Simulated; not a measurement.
**MgB2: field-gradient calculation**

- system: MgB2 (P6/mmm, 3 atoms in the cell)
- method: DFT, LDA, PAW with the program's default frozen-core files, scalar-relativistic, no spin polarisation

The structure derives from an entry of the Crystallography Open Database. It belongs to a series of runs on one base structure; here: zz strain of +3 %, PAW files. Figures and captions count atoms from 1; the log counts them from 0 in places.

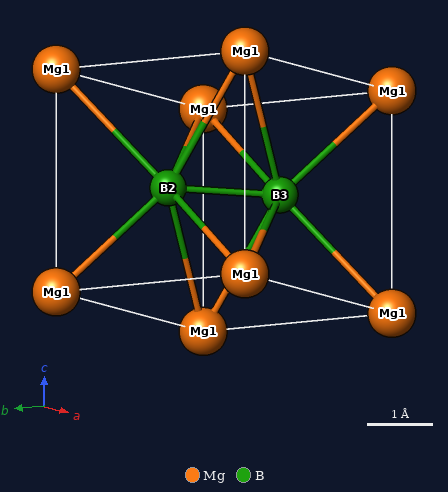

The input geometry (ball-and-stick view of the cell of the calculation, seen at an oblique angle; atoms are numbered from 1 in the order of the input).

Input
```yaml
crystal:
  lattice:
    - [3.0850007055, 0.0, 0.0]
    - [-1.5425003528, 2.6716889817, 0.0]
    - [0.0, 0.0, 3.62869]
  atoms:
    - { symbol: Mg, position: [0.0, 0.0, 0.0] }
    - { symbol: B, position: [0.3333333333, 0.6666666667, 0.5] }
    - { symbol: B, position: [0.6666666667, 0.3333333333, 0.5] }
kpoints:
  mp_grid: { grid: [12, 12, 9] }
scf:
  occupations: { method: fermi_dirac, width: 0.05 }
hamiltonian:
  xc: lda
  pseudopotentials: { kind: paw }
output:
  forces: true
  stress: true
  eigenvalues: true
  efg: { contact_densities: true }
  write_density: true
  write_potential: true
  elf: true
  volumetric_format: npy
```

Hardware: 1 thread of Intel Xeon (Granite Rapids), 64 GiB of memory available, shared host.

Command:
```bash
dft run input.yaml --threads 1 --pin off --max-ram 6144MiB --backend cpu --events-out ev --progress --plain --runs-dir out
```

What the program printed
```
Engine: dft, x86_64-unknown-linux-gnu
Pseudopotentials: kind: paw
Pseudopotential: Mg, paw, valence charge 10, recommended cutoff 420 eV (normal), Mg.paw
Pseudopotential: B, paw, valence charge 3, recommended cutoff 420 eV (normal), B.paw
Functional definition: SPW92
  exchange = slater_x
  correlation = pw_c
Crystal: 3 atoms, lattice volume = 29.908 Å³
Basis set: ecut = 420 eV, 565 PW (Γ)
Bands: 12, of which v1, the nominal top of the filled ones, is band 8 counted from 1 (7 counted from 0)
Symmetry: 24 space group operations
Space group: P6/mmm (ITA 191), of the structure as read, at distance tolerance 3.1e-5 Å
k-points: 95 of 1296
Non-local potential: Mg, projectors of the file, l = 0: 3, l = 1: 2, l = 2: 1
Non-local potential: B, projectors of the file, l = 0: 2, l = 1: 2, l = 2: 1
PAW form: soft (Blöchl's): semilocal exchange-correlation on the pseudo side does not see the compensation charge
PAW frozen core: Mg, regenerated for the run's functional, and the local potential with it (the file was generated under x = pbe(κ = 0.804, μ = 0.2195149727645171), c = pbe(β = 0.06672455060314922))
PAW frozen core: B, regenerated for the run's functional, and the local potential with it (the file was generated under x = pbe(κ = 0.804, μ = 0.2195149727645171), c = pbe(β = 0.06672455060314922))
PAW one-centre angular grid: Mg, 110 points (default); XC on 64 Gauss nodes
PAW one-centre angular grid: B, 110 points (default); XC on 64 Gauss nodes
Initial density: superposition of atomic densities (neutral atoms: chi_scale 0, normalization atom), corrected by the library's trained network
Initial wavefunctions: pseudopotential atomic-orbital guess
Functional: x = slater, c = lda
SCF iter   1: F=—  HF=-2201.519806 eV  |F-HF|=—  |Δ(HF+E_count)|=         —  Δρ=6.55e-3  dr2=5.86e-3  ethr=1.77e-3  ⟨swp⟩=5.3  Hψ=6177  notcnv=0
preconditioner: auto → none  [metal: Δε(μ)=0.070 eV  Ē_g=10.805 eV  σ=0.050 eV  W_gap=0.34  n_scr=8 (ndim 8)  ℏωp=19.2 eV  f_vac=0.000  D(μ)=0.65/eV (n_scr^D=2)  sad-step TF]
SCF iter   2: F=—  HF=-2201.516096 eV  |F-HF|=—  |Δ(HF+E_count)|=   3.71e-3  Δρ=3.00e-3  dr2=1.99e-3  ethr=3.66e-5  ⟨swp⟩=2.0  Hψ=2949  notcnv=0  defer=1
SCF iter   3: F=—  HF=-2201.515391 eV  |F-HF|=—  |Δ(HF+E_count)|=   7.05e-4  Δρ=7.67e-4  dr2=1.69e-4  ethr=1.24e-5  ⟨swp⟩=2.6  Hψ=1820  notcnv=0  defer=1
SCF iter   4: F=—  HF=-2201.515339 eV  |F-HF|=—  |Δ(HF+E_count)|=   5.15e-5  Δρ=2.33e-4  dr2=1.26e-5  ethr=1.06e-6  ⟨swp⟩=2.0  Hψ=1412  notcnv=0  defer=1
SCF iter   5: F=—  HF=-2201.515340 eV  |F-HF|=—  |Δ(HF+E_count)|=   5.56e-7  Δρ=4.62e-5  dr2=5.18e-7  ethr=7.90e-8  ⟨swp⟩=1.1  Hψ=1145  notcnv=0  defer=1
SCF iter   6: F=-2201.515340 eV  HF=-2201.515340 eV  |F-HF|=7.39e-10  |Δ(HF+E_count)|=   3.58e-8  Δρ=4.52e-6  dr2=5.04e-9  ethr=6.25e-10  ⟨swp⟩=8.1  Hψ=6508  notcnv=0
SCF 1 converged in 6 iterations: F = -2201.515340 eV  dr2 = 5.04e-9
  greatest PAW one-centre occupation: 1.000 electrons in one spin orbital (limit 2), on the Mg atom at site 0 (counted from 0), in its partial waves of l = 1
```

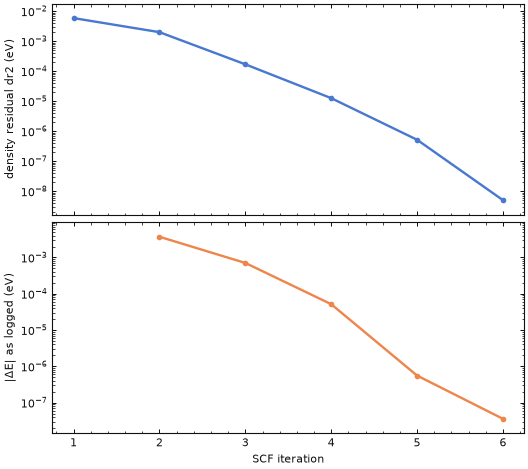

Convergence of the self-consistent field: density residual dr2 and size of the energy change against the SCF iteration. The residual falls at every step.

```
SCF converged after 6 iterations
Free energy (F): -2201.515340 eV
Harris-Foulkes:  -2201.515340 eV  (|F-HF|=7.39e-10)
Internal energy: -2201.509867 eV  (E = F + TS)
E sigma→0 (E₀):  -2201.512604 eV
Entropy (-TS):   -0.005472 eV (-1.824 meV/atom)
Fermi energy:    8.643768 eV
--- Per-component energies (eV) ---
  E_band       = -301.018104
  E_kinetic    = 173.185845
  E_local      = -1535.998529  (includes V_loc(G=0)·N_el)
  E_nonlocal   = 119.886308
  E_hartree    = 545.083583
  E_xc         = -93.171700
  E_vxc        = -114.118393  (∫ρ·V_xc dr)
  E_paw        = -415.938929  (= ΣΔE_a)
  E_vpaw       = -34.140041  (= ΣTr[D̂ρ^β])
  E_aug_tail   = -0.000013  (compensation charges beyond the density's cutoff)
  E_ewald      = -994.798582
  E_core_change = 0.242148  (= ΣΔE_core)
  E_smearing   = -0.005472  (= −TS)
  E_closure    = 0.000000  (closes the sum)
  Σ components = -2201.515340   (vs F -2201.515340, Δ=0.00e0)
--- Forces (eV/Å), atoms counted from 1 ---
  atom   1  Mg    -0.00000000     0.00000000     0.00000000
  atom   2  B     -0.00000000    -0.00000000     0.00000000
  atom   3  B      0.00000000     0.00000000    -0.00000000
  max |Σ_I F_I| component: 9.25e-18 eV/Å
--- Stress (GPa, compression-positive) ---
       -8.585749      -0.000000       0.000000
       -0.000000      -8.585749       0.000000
        0.000000       0.000000     -13.502034
  P = ⅓ Tr σ = -10.2245 GPa (-102.245 kbar)
--- PAW observables at the nuclei: V_zz in 10²¹ V/m², potentials from the cell's mean, atoms counted from 1 ---
  atom   1  Mg V_zz =    -0.285230   η = 0.0000   by run symmetry: allowed
            electrostatic potential = -1101.905815 V   contact ρ = 7714.354253 e/Å³
  atom   2  B  V_zz =    +1.807225   η = 0.0000   by run symmetry: allowed
            electrostatic potential = -325.577352 V   contact ρ = 475.858087 e/Å³
  atom   3  B  V_zz =    +1.807225   η = 0.0000   by run symmetry: allowed
            electrostatic potential = -325.577352 V   contact ρ = 475.858087 e/Å³
--- Band table (eV; the first three rows and the last of 95) ---
  k-point 0: bands = ["-65.9494", "-33.3743", "-33.3743", "-33.3547", "-3.4461", "5.5407", "9.1557", "9.1557", "9.7846", "15.1237", "15.1237", "17.0446"]
  k-point 1: bands = ["-65.9493", "-33.3743", "-33.3743", "-33.3553", "-3.3471", "4.7852", "9.1897", "9.1897", "10.7724", "15.1568", "15.1568", "17.0020"]
  k-point 2: bands = ["-65.9493", "-33.3742", "-33.3742", "-33.3569", "-3.0657", "3.4380", "9.2780", "9.2780", "12.8100", "15.2437", "15.2437", "16.9012"]
  k-point 94: bands = ["-65.9453", "-33.4012", "-33.4012", "-33.3528", "2.4607", "2.4607", "3.5841", "6.8851", "6.8851", "12.0380", "20.0633", "20.3069"]
```

File rho_z.tsv
```
# z_ang	rho[e/angstrom^3]
# format = dft-planar-average/11
# lattice	3.085000706	0.000000000	0.000000000
# lattice	-1.542500353	2.671688982	0.000000000
# lattice	0.000000000	0.000000000	3.628690000
# sites	3
# site	12	0.000000000	0.000000000	0.000000000
# site	5	-0.000000000	1.781125988	1.814345000
# site	5	1.542500353	0.890562994	1.814345000
0.000000	1.626216e0
0.145148	1.396266e0
0.290295	8.883720e-1
0.435443	4.460156e-1
0.580590	2.376518e-1
0.725738	1.995220e-1
0.870886	2.241102e-1
1.016033	2.699984e-1
1.161181	3.299723e-1
1.306328	3.971842e-1
1.451476	4.591532e-1
1.596624	5.026763e-1
1.741771	5.230879e-1
1.886919	5.230879e-1
2.032066	5.026763e-1
2.177214	4.591532e-1
2.322362	3.971842e-1
2.467509	3.299723e-1
2.612657	2.699984e-1
2.757804	2.241102e-1
2.902952	1.995220e-1
3.048100	2.376518e-1
3.193247	4.460156e-1
3.338395	8.883720e-1
3.483542	1.396266e0
```

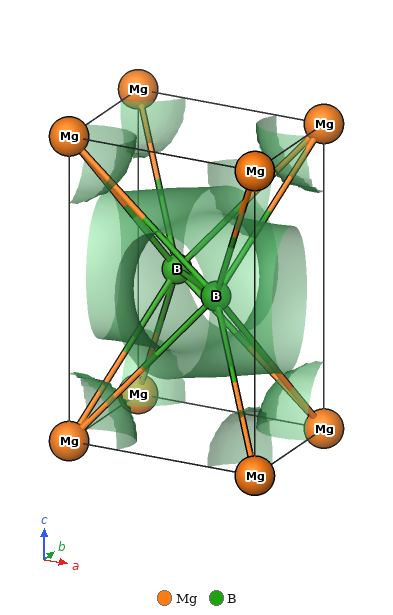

Isosurface of the valence charge density (pseudo) at 0.3 e/Å³ (green), seen slightly off an axis. Sticks mark near contacts. The outline is the cell set on symmetry axes. At this value the density is joined into sheets; it holds about 80 % of the electrons treated as valence (semicore included). It is pinched off along the Mg–B (2.54 Å) contacts. On the grid the lowest density along these lines, outside the cores, is 0.81 e/Å³ (B–B, 1.78 Å) and 0.16 e/Å³ (Mg–B, 2.54 Å). The fields are those of the smooth PAW valence density.

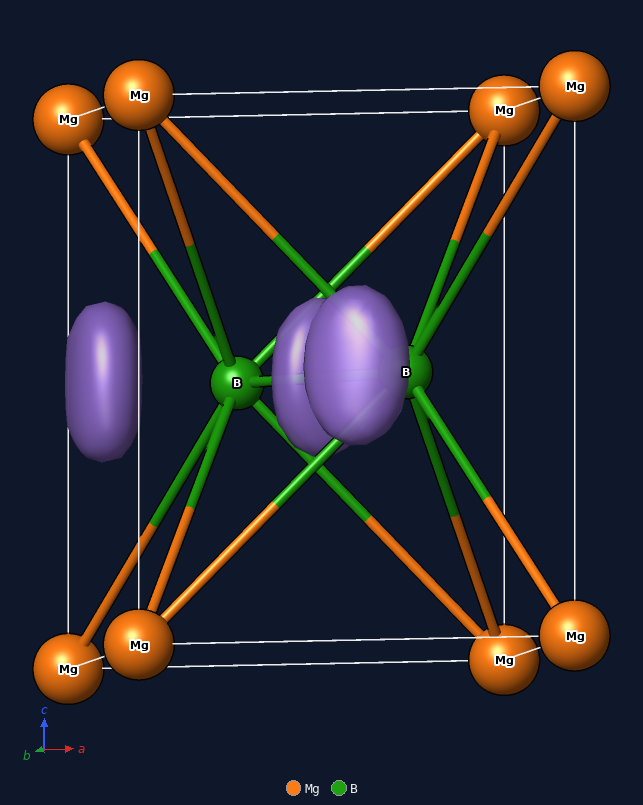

Isosurface of the ELF at 0.85 (purple), seen at an oblique angle. Core shells and regions of very low density are left out. Sticks mark near contacts. The outline is the cell set on symmetry axes. Mg–B (2.54 Å): the ELF is about 0.40 at the midpoint; a polar contact without a shared pair, in a metal.

Key numbers

```json
{"quantity": "outcome", "value": "converged"}
{"quantity": "space group (tolerance 0.01 Å)", "value": "P6/mmm (191)"}
{"quantity": "electrons treated", "value": "16"}
{"quantity": "free energy", "value": "−2201.5153 eV"}
{"quantity": "Fermi energy", "value": "8.644 eV"}
{"quantity": "pressure", "value": "−10.22 GPa"}
{"quantity": "field gradient V_zz (10²¹ V/m²)", "value": "Mg −0.29, B 1.81, B 1.81"}
{"quantity": "largest force (length of the vector)", "value": "under 0.001 eV/Å"}
{"quantity": "wall time", "value": "1.9 s"}
{"quantity": "peak memory", "value": "0.4 GiB"}
```

Remarks

The cell is under a tension of 10.2 GPa at this level, so it is not at its equilibrium volume.
